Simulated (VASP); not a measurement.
# Majority and minority states of BaMnO₃

BaMnO₃ (space group P6₃mc, No. 186); a = 5.690 Å and c = 4.906 Å. Calculated in VASP with the PBEsol+U functional (7 × 7 × 7 k-points). An effective U acts on Mn d (3 eV). Moments: Mn 2.9 μB, all in one direction; whether another order lies lower isn't shown here. The curves are smoothed (Gaussian, σ = 0.1 eV). Projections count the spheres around the atoms.

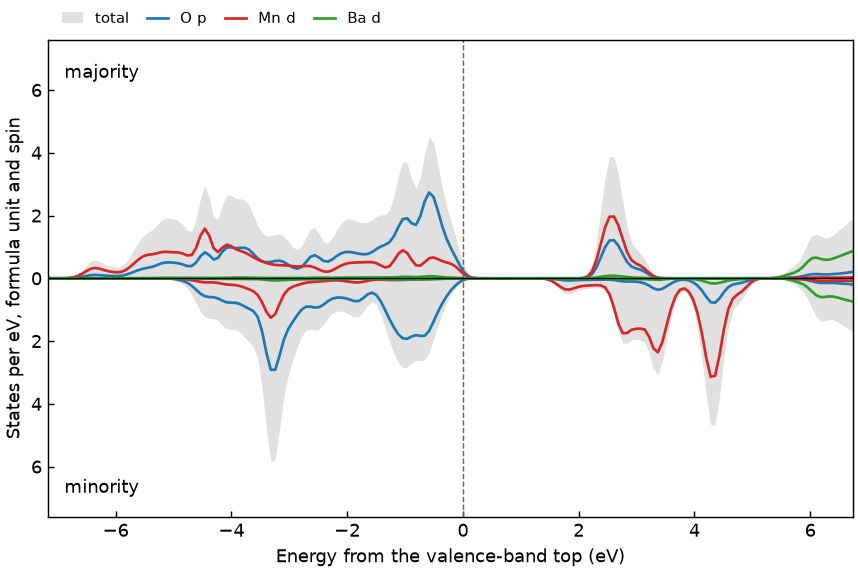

The net spin moment, the surplus of filled majority states, is 3.00 μB per formula unit. The gap is 1.5 eV wide, both spins counted. Averaged over filled and empty states, the Mn d states of the two spins are centred at −2.1 and 2.3 eV, an exchange splitting of 4.4 eV, to which U adds.

Cost of the run (VASP, SCF and DOS, PBEsol+U, spin-polarised, BaMnO3, 10 atoms, k-mesh 7×7×7, cutoff 520 eV): 73 s of wall time on 8 MPI ranks of AMD EPYC 9R45 (Zen 5), shared host.
